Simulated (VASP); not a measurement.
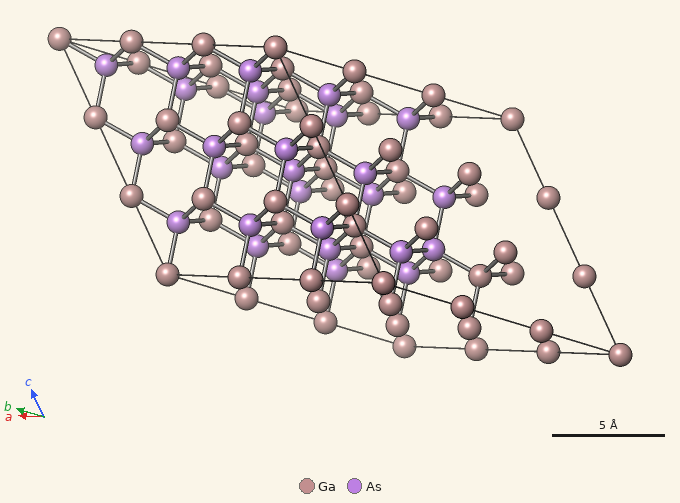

The input geometry (ball-and-stick view of the cell of the calculation, seen at an oblique angle). An atom can appear more than once, as a periodic image.

# GaAs: single-point calculation (part 1 of 3)

- system: GaAs (defect cell, 54 atoms in the cell)
- method: Kohn-Sham DFT of a periodic cell, LDA, VASP PAW LDA potentials, recommended, no spin polarisation (VASP 6.6.1)

The structure derives from an entry of the Crystallography Open Database. It belongs to a series of runs on one base structure; here: grid = ENCUT=400 dk=0.45 cell=3x3x3 ISMEAR=0 SIGMA=0.05 LREAL=Auto EDIFF=1e-06.

**OSZICAR**
```
N       E                     dE             d eps       ncg     rms          rms(c)
DAV:   1     0.609048735916E+04    0.60905E+04   -0.17057E+05  2128   0.227E+03
DAV:   2     0.118484017179E+04   -0.49056E+04   -0.48469E+04  2208   0.673E+02
DAV:   3    -0.836312915713E+02   -0.12685E+04   -0.12248E+04  2432   0.227E+02
DAV:   4    -0.253640229921E+03   -0.17001E+03   -0.16729E+03  2544   0.743E+01
DAV:   5    -0.262885254860E+03   -0.92450E+01   -0.91665E+01  2664   0.190E+01    0.169E+01
RMM:   6    -0.258020919233E+03    0.48643E+01   -0.11235E+01  2819   0.838E+00    0.939E+00
RMM:   7    -0.257145352186E+03    0.87557E+00   -0.11162E+01  2764   0.446E+00    0.220E+00
RMM:   8    -0.257025816055E+03    0.11954E+00   -0.12585E+00  2873   0.262E+00    0.116E+00
RMM:   9    -0.257017580229E+03    0.82358E-02   -0.41049E-01  2896   0.123E+00    0.555E-01
RMM:  10    -0.257026064074E+03   -0.84838E-02   -0.11723E-01  3199   0.616E-01    0.385E-01
RMM:  11    -0.257033405125E+03   -0.73411E-02   -0.77857E-02  2787   0.407E-01    0.219E-01
RMM:  12    -0.257032141821E+03    0.12633E-02   -0.31842E-02  2853   0.280E-01    0.904E-02
RMM:  13    -0.257034044955E+03   -0.19031E-02   -0.19312E-02  3273   0.141E-01    0.527E-02
RMM:  14    -0.257034503411E+03   -0.45846E-03   -0.73400E-03  2758   0.794E-02    0.215E-02
RMM:  15    -0.257035001939E+03   -0.49853E-03   -0.50646E-03  3248   0.404E-02    0.920E-03
RMM:  16    -0.257035274883E+03   -0.27294E-03   -0.27098E-03  2782   0.223E-02    0.101E-02
RMM:  17    -0.257035482520E+03   -0.20764E-03   -0.20032E-03  2328   0.156E-02    0.130E-02
RMM:  18    -0.257035591082E+03   -0.10856E-03   -0.12920E-03  2932   0.194E-02    0.157E-02
RMM:  19    -0.257035667659E+03   -0.76576E-04   -0.86323E-04  2202   0.113E-02    0.526E-03
RMM:  20    -0.257035722970E+03   -0.55311E-04   -0.55329E-04  1863   0.603E-03    0.433E-03
RMM:  21    -0.257035761504E+03   -0.38534E-04   -0.38763E-04  1761   0.537E-03    0.243E-03
RMM:  22    -0.257035787466E+03   -0.25963E-04   -0.25954E-04  1643   0.435E-03    0.275E-03
RMM:  23    -0.257035805606E+03   -0.18140E-04   -0.18148E-04  1532   0.280E-03    0.185E-03
RMM:  24    -0.257035817975E+03   -0.12369E-04   -0.12404E-04  1414   0.210E-03    0.127E-03
RMM:  25    -0.257035826553E+03   -0.85786E-05   -0.86110E-05  1148   0.176E-03    0.813E-04
RMM:  26    -0.257035832554E+03   -0.60001E-05   -0.60244E-05  1345   0.166E-03    0.428E-04
RMM:  27    -0.257035836693E+03   -0.41391E-05   -0.41514E-05   960   0.150E-03    0.192E-04
RMM:  28    -0.257035839641E+03   -0.29484E-05   -0.29505E-05   803   0.107E-03    0.128E-04
RMM:  29    -0.257035841656E+03   -0.20148E-05   -0.20179E-05   705   0.102E-03    0.148E-04
RMM:  30    -0.257035843107E+03   -0.14509E-05   -0.14539E-05   584   0.809E-04    0.175E-04
RMM:  31    -0.257035844093E+03   -0.98637E-06   -0.98957E-06   535   0.779E-04
   1 F= -.25703584E+03 E0= -.25703529E+03  d E =-.111717E-02
```

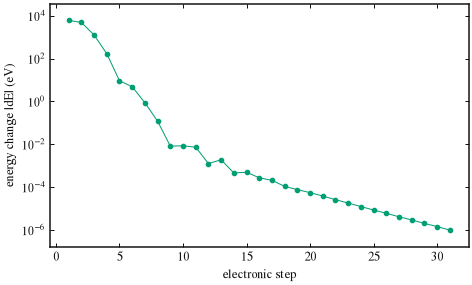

Convergence of the self-consistent field: energy change |dE| against the electronic step. It takes 31 electronic steps.

**Parts of OUTCAR**
```
PREC = Accurate
   ENCUT = 400
   EDIFF = 1E-6
   ISMEAR = 0
   LREAL = Auto
   LASPH = T
   NELM = 120
   ISIF = 2

 Found      4 irreducible k-points:

 Following reciprocal coordinates:
            Coordinates               Weight
  0.000000  0.000000  0.000000      1.000000
  0.500000  0.000000  0.000000      3.000000
  0.500000  0.500000  0.500000      1.000000
  0.500000  0.500000  0.000000      3.000000
   k-points           NKPTS =      4   k-points in BZ     NKDIM =      4   number of bands    NBANDS=    262
   number of dos      NEDOS =    301   number of ions     NIONS =     54
   total plane-waves  NPLWV = 512000
   dimension x,y,z NGX =    80 NGY =   80 NGZ =   80
   dimension x,y,z NGXF=   160 NGYF=  160 NGZF=  160
   ions per type =              27  27
   NGX,Y,Z   is equivalent  to a cutoff of  11.09, 11.09, 11.09 a.u.
   NGXF,Y,Z  is equivalent  to a cutoff of  22.18, 22.18, 22.18 a.u.
 SYSTEM =  unknown system
   PREC   = accura    normal or accurate (medium, high low for compatibility)
   ISTART =      0    job   : 0-new  1-cont  2-samecut
   ICHARG =      2    charge: 1-file 2-atom 10-const
   ISPIN  =      1    spin polarized calculation?
   LNONCOLLINEAR =      F non collinear calculations
   LSORBIT =      F    spin-orbit coupling
   LASPH  =      T    aspherical Exc in radial PAW
   ENCUT  =  400.0 eV  29.40 Ry    5.42 a.u.  19.56 19.56 19.56*2*pi/ulx,y,z
   NELM   =    120;   NELMIN=  2; NELMDL= -5     # of ELM steps
   EDIFF  = 0.1E-05   stopping-criterion for ELM
   LREAL  =      T    real-space projection
   EDIFFG = 0.1E-04   stopping-criterion for IOM
   NSW    =      0    number of steps for IOM
   IBRION =     -1    ionic relax: 0-MD 1-quasi-New 2-CG
   NFREE  =      0    steps in history (QN), initial steepest desc. (CG)
   ISIF   =      2    stress and relaxation
   ISYM   =      2    0-nonsym 1-usesym 2-fastsym
   POTIM  = 0.5000    time-step for ionic-motion
   TEBEG  =    0.0;   TEEND  =   0.0 temperature during run
   PSTRESS=    0.0 pullay stress
   NELECT =     486.0000    total number of electrons
   NUPDOWN=      -1.0000    fix difference up-down
   EMIN   =  10.00;   EMAX   =-10.00  energy-range for DOS
   EFERMI =   0.00;   METHOD = LEGACY
   ISMEAR =     0;   SIGMA  =   0.05  broadening in eV -4-tet -1-fermi 0-gaus
   EFERMI_NEDOS =   21; number of points for ismear=-14 and -15
   IALGO  =     68    algorithm
   IMIX   =      4    mixing-type and parameters
     AMIX     =   0.40;   BMIX     =  1.00
     AMIX_MAG =   1.60;   BMIX_MAG =  1.00
  volume/ion in A,a.u.               =      22.59       152.44
  Fermi-wavevector in a.u.,A,eV,Ry     =   1.204628  2.276417 19.743799  1.451128
  Thomas-Fermi vector in A             =   2.340347
   LORBIT       =      0    0 simple, 1 ext, 2 COOP (PROOUT), +10 PAW based schemes
   GGA     = CA    functional components
   LHFCALC =     F    Hartree Fock is set to
   AEXX    =    0.0000 exact exchange contribution
   IVDW    =     0    specifies the selected vdW correction
   LEPSILON=     F    determine dielectric tensor
   LRPA    =     F    only Hartree local field effects (RPA)
 non-spin polarized calculation
 RMM-DIIS sequential band-by-band and
 Gauss-broadening in eV      SIGMA  =   0.05
  energy-cutoff  :      400.00
  volume of cell :     1219.84
 maximum number of plane-waves:     22250
 NGX is ok and might be reduce to    80
   NGX = 39   NGY = 39   NGZ = 39

 number of electron     485.9999998 magnetization

 Free energy of the ion-electron system (eV)
  ---------------------------------------------------
  ext. energy  EPLUGINS =         0.00000000
  ---------------------------------------------------
  free energy    TOTEN  =      -257.03584409 eV

  energy without entropy =     -257.03472692  energy(sigma->0) =     -257.03528551

 E-fermi :   4.1958     XC(G=0):  -9.9129     alpha+bet : -9.7709

 val. band max:        4.1223637078   @ k =   0.5000   0.5000   0.5000
 cond. band min:       4.2756144437   @ k =   0.0000   0.0000   0.0000
 fundamental gap:      0.1532507359
 Fermi energy:         4.1957859279

 k-point     1 :       0.0000    0.0000    0.0000
  band No.  band energies     occupation
      1     -11.3277      2.00000
      2     -11.3052      2.00000
      3     -11.3052      2.00000
      4     -11.2975      2.00000
      5     -11.2895      2.00000
      6     -11.2895      2.00000
      7     -11.2862      2.00000
      8     -11.2862      2.00000
      9     -11.2643      2.00000
     10     -11.2432      2.00000
     11     -11.2432      2.00000
     12     -11.2342      2.00000
     13     -11.2342      2.00000
     14     -11.2332      2.00000
     15     -11.2325      2.00000
     16     -11.2289      2.00000
     17     -11.2289      2.00000
     18     -11.2196      2.00000
     19     -11.2196      2.00000
     20     -11.2172      2.00000
     21     -11.2109      2.00000
     22     -11.2066      2.00000
     23     -11.2066      2.00000
     24     -11.2058      2.00000
     25     -11.2058      2.00000
     26     -11.2046      2.00000
     27     -11.1995      2.00000
     28     -11.1934      2.00000
     29     -11.1917      2.00000
     30     -11.1759      2.00000
     31     -11.1759      2.00000
     32     -11.1749      2.00000
     33     -11.1749      2.00000
     34     -11.1721      2.00000
     35     -11.1707      2.00000
     36     -11.1707      2.00000
     37     -11.1676      2.00000
     38     -11.1656      2.00000
     39     -11.1656      2.00000
     40     -11.1623      2.00000
     41     -11.1623      2.00000
     42     -11.1594      2.00000
     43     -11.1594      2.00000
     44     -11.1577      2.00000
     45     -11.1552      2.00000
     46     -11.1546      2.00000
     47     -11.1546      2.00000
     48     -11.1509      2.00000
     49     -11.1382      2.00000
     50     -11.1328      2.00000
     51     -11.1328      2.00000
     52     -11.1243      2.00000
     53     -11.1243      2.00000
     54     -11.1210      2.00000
     55     -11.1182      2.00000
     56     -11.1182      2.00000
     57     -11.1171      2.00000
     58     -11.1171      2.00000
     59     -11.1102      2.00000
     60     -11.1090      2.00000
     61     -11.1090      2.00000
     62     -11.1078      2.00000
     63     -11.1067      2.00000
     64     -11.1055      2.00000
     65     -11.1055      2.00000
     66     -11.1016      2.00000
     67     -11.0987      2.00000
     68     -11.0987      2.00000
     69     -11.0952      2.00000
     70     -11.0952      2.00000
     71     -11.0912      2.00000
     72     -11.0858      2.00000
     73     -11.0858      2.00000
     74     -11.0794      2.00000
     75     -11.0772      2.00000
     76     -11.0772      2.00000
     77     -11.0741      2.00000
     78     -11.0710      2.00000
     79     -11.0706      2.00000
     80     -11.0706      2.00000
     81     -11.0684      2.00000
     82     -11.0667      2.00000
     83     -11.0665      2.00000
     84     -11.0665      2.00000
     85     -11.0633      2.00000
     86     -11.0633      2.00000
     87     -11.0619      2.00000
     88     -11.0418      2.00000
     89     -11.0406      2.00000
     90     -11.0406      2.00000
     91     -11.0376      2.00000
     92     -11.0376      2.00000
     93     -11.0337      2.00000
     94     -11.0337      2.00000
     95     -11.0311      2.00000
     96     -11.0256      2.00000
     97     -11.0204      2.00000
     98     -11.0204      2.00000
     99     -11.0135      2.00000
    100     -11.0135      2.00000
    101     -11.0075      2.00000
    102     -11.0061      2.00000
    103     -11.0061      2.00000
    104     -10.9927      2.00000
    105     -10.9900      2.00000
    106     -10.9900      2.00000
    107     -10.9847      2.00000
    108     -10.9847      2.00000
    109     -10.9838      2.00000
    110     -10.9599      2.00000
    111     -10.9599      2.00000
    112     -10.9552      2.00000
    113     -10.9542      2.00000
    114     -10.9475      2.00000
    115     -10.9475      2.00000
    116     -10.7312      2.00000
    117     -10.7312      2.00000
    118     -10.6982      2.00000
    119     -10.6982      2.00000
    120     -10.6913      2.00000
    121     -10.6870      2.00000
    122     -10.6818      2.00000
    123     -10.6818      2.00000
    124     -10.6790      2.00000
    125     -10.6164      2.00000
    126     -10.6164      2.00000
    127     -10.6134      2.00000
    128     -10.5942      2.00000
    129     -10.5942      2.00000
    130     -10.5825      2.00000
    131     -10.3261      2.00000
    132     -10.1911      2.00000
    133     -10.1911      2.00000
    134     -10.1017      2.00000
    135     -10.1017      2.00000
    136      -9.4921      2.00000
    137      -8.6817      2.00000
    138      -8.0046      2.00000
    139      -8.0046      2.00000
    140      -7.8486      2.00000
    141      -7.7919      2.00000
    142      -7.7919      2.00000
    143      -7.7833      2.00000
    144      -7.6673      2.00000
    145      -7.5313      2.00000
    146      -7.4687      2.00000
    147      -7.4687      2.00000
    148      -7.3682      2.00000
    149      -7.3682      2.00000
    150      -7.1982      2.00000
    151      -6.8963      2.00000
    152      -6.8963      2.00000
    153      -6.7737      2.00000
    154      -6.6402      2.00000
    155      -6.6402      2.00000
    156      -6.6227      2.00000
    157      -6.6227      2.00000
    158      -6.6204      2.00000
    159      -6.6134      2.00000
    160      -6.6134      2.00000
    161      -6.5268      2.00000
    162      -5.7332      2.00000
    163      -3.3432      2.00000
    164      -2.8201      2.00000
    165      -2.7748      2.00000
    166      -2.7748      2.00000
    167      -2.7495      2.00000
    168      -2.7372      2.00000
    169      -2.7372      2.00000
    170      -2.7140      2.00000
    171      -2.7140      2.00000
    172      -2.5926      2.00000
    173      -2.4792      2.00000
    174      -2.4792      2.00000
    175      -1.9334      2.00000
    176      -1.8546      2.00000
    177      -1.8546      2.00000
    178      -1.7126      2.00000
    179      -1.7000      2.00000
    180      -1.7000      2.00000
    181      -1.6508      2.00000
    182      -1.5875      2.00000
    183      -1.5740      2.00000
    184      -1.5740      2.00000
    185      -1.5738      2.00000
    186      -1.3542      2.00000
    187      -1.3542      2.00000
    188      -0.9260      2.00000
    189      -0.6479      2.00000
    190      -0.6479      2.00000
    191      -0.2213      2.00000
    192      -0.2213      2.00000
    193      -0.2119      2.00000
    194      -0.1947      2.00000
    195      -0.1944      2.00000
    196      -0.1940      2.00000
    197      -0.1940      2.00000
    198      -0.1123      2.00000
    199      -0.0097      2.00000
    200      -0.0097      2.00000
    201       0.9521      2.00000
    202       0.9521      2.00000
    203       1.4477      2.00000
    204       1.4769      2.00000
    205       1.5056      2.00000
    206       1.5056      2.00000
    207       1.5656      2.00000
    208       1.5906      2.00000
    209       1.5906      2.00000
    210       1.6346      2.00000
    211       1.6346      2.00000
    212       1.6364      2.00000
    213       1.7536      2.00000
    214       1.7536      2.00000
    215       1.7926      2.00000
    216       1.7926      2.00000
    217       1.8214      2.00000
    218       1.8512      2.00000
    219       1.8599      2.00000
    220       1.8740      2.00000
    221       1.8740      2.00000
    222       1.8932      2.00000
    223       2.1380      2.00000
    224       2.1380      2.00000
    225       2.6319      2.00000
    226       2.6319      2.00000
    227       2.8205      2.00000
    228       2.8328      2.00000
    229       2.8328      2.00000
    230       2.8537      2.00000
    231       2.8564      2.00000
    232       2.8564      2.00000
    233       2.8943      2.00000
    234       2.8943      2.00000
    235       2.8950      2.00000
    236       2.9079      2.00000
    237       2.9079      2.00000
    238       2.9123      2.00000
    239       3.4892      2.00000
    240       3.4892      2.00000
    241       3.6232      2.00000
    242       3.8356      2.00000
    243       4.2756      0.02395
    244       4.2756      0.02393
    245       4.3514      0.00001
    246       4.6987      0.00000
    247       4.6992      0.00000
    248       4.8367      0.00000
    249       4.8768      0.00000
    250       4.8778      0.00000
    251       4.9040      0.00000
    252       5.0881      0.00000
    253       5.1577      0.00000
    254       5.1652      0.00000
    255       5.2864      0.00000

 k-point     2 :       0.5000    0.0000    0.0000
  band No.  band energies     occupation
      1     -11.3252      2.00000
      2     -11.3089      2.00000
      3     -11.3039      2.00000
      4     -11.3006      2.00000
      5     -11.2969      2.00000
      6     -11.2927      2.00000
      7     -11.2789      2.00000
      8     -11.2741      2.00000
      9     -11.2673      2.00000
     10     -11.2449      2.00000
     11     -11.2435      2.00000
     12     -11.2350      2.00000
     13     -11.2337      2.00000
     14     -11.2325      2.00000
     15     -11.2323      2.00000
     16     -11.2293      2.00000
     17     -11.2283      2.00000
     18     -11.2231      2.00000
     19     -11.2198      2.00000
     20     -11.2155      2.00000
     21     -11.2111      2.00000
     22     -11.2095      2.00000
     23     -11.2071      2.00000
     24     -11.2069      2.00000
     25     -11.2025      2.00000
     26     -11.2020      2.00000
     27     -11.1999      2.00000
     28     -11.1930      2.00000
     29     -11.1881      2.00000
     30     -11.1766      2.00000
     31     -11.1759      2.00000
     32     -11.1744      2.00000
     33     -11.1739      2.00000
     34     -11.1725      2.00000
     35     -11.1715      2.00000
     36     -11.1689      2.00000
     37     -11.1672      2.00000
     38     -11.1656      2.00000
     39     -11.1652      2.00000
     40     -11.1639      2.00000
     41     -11.1621      2.00000
     42     -11.1601      2.00000
     43     -11.1600      2.00000
     44     -11.1565      2.00000
     45     -11.1559      2.00000
     46     -11.1551      2.00000
     47     -11.1538      2.00000
     48     -11.1518      2.00000
     49     -11.1400      2.00000
     50     -11.1335      2.00000
     51     -11.1305      2.00000
     52     -11.1269      2.00000
     53     -11.1232      2.00000
     54     -11.1214      2.00000
     55     -11.1201      2.00000
     56     -11.1181      2.00000
     57     -11.1165      2.00000
     58     -11.1160      2.00000
     59     -11.1118      2.00000
     60     -11.1095      2.00000
     61     -11.1094      2.00000
     62     -11.1087      2.00000
     63     -11.1086      2.00000
     64     -11.1064      2.00000
     65     -11.1050      2.00000
     66     -11.0991      2.00000
     67     -11.0982      2.00000
     68     -11.0978      2.00000
     69     -11.0976      2.00000
     70     -11.0952      2.00000
     71     -11.0913      2.00000
     72     -11.0877      2.00000
     73     -11.0851      2.00000
     74     -11.0797      2.00000
     75     -11.0782      2.00000
     76     -11.0753      2.00000
     77     -11.0732      2.00000
     78     -11.0729      2.00000
     79     -11.0720      2.00000
     80     -11.0705      2.00000
     81     -11.0670      2.00000
     82     -11.0662      2.00000
     83     -11.0656      2.00000
     84     -11.0640      2.00000
     85     -11.0635      2.00000
     86     -11.0633      2.00000
     87     -11.0614      2.00000
     88     -11.0421      2.00000
     89     -11.0402      2.00000
     90     -11.0402      2.00000
     91     -11.0380      2.00000
     92     -11.0375      2.00000
     93     -11.0343      2.00000
     94     -11.0337      2.00000
     95     -11.0306      2.00000
     96     -11.0250      2.00000
```

Command: `mpirun -np 4 vasp_std > vasp.out`.
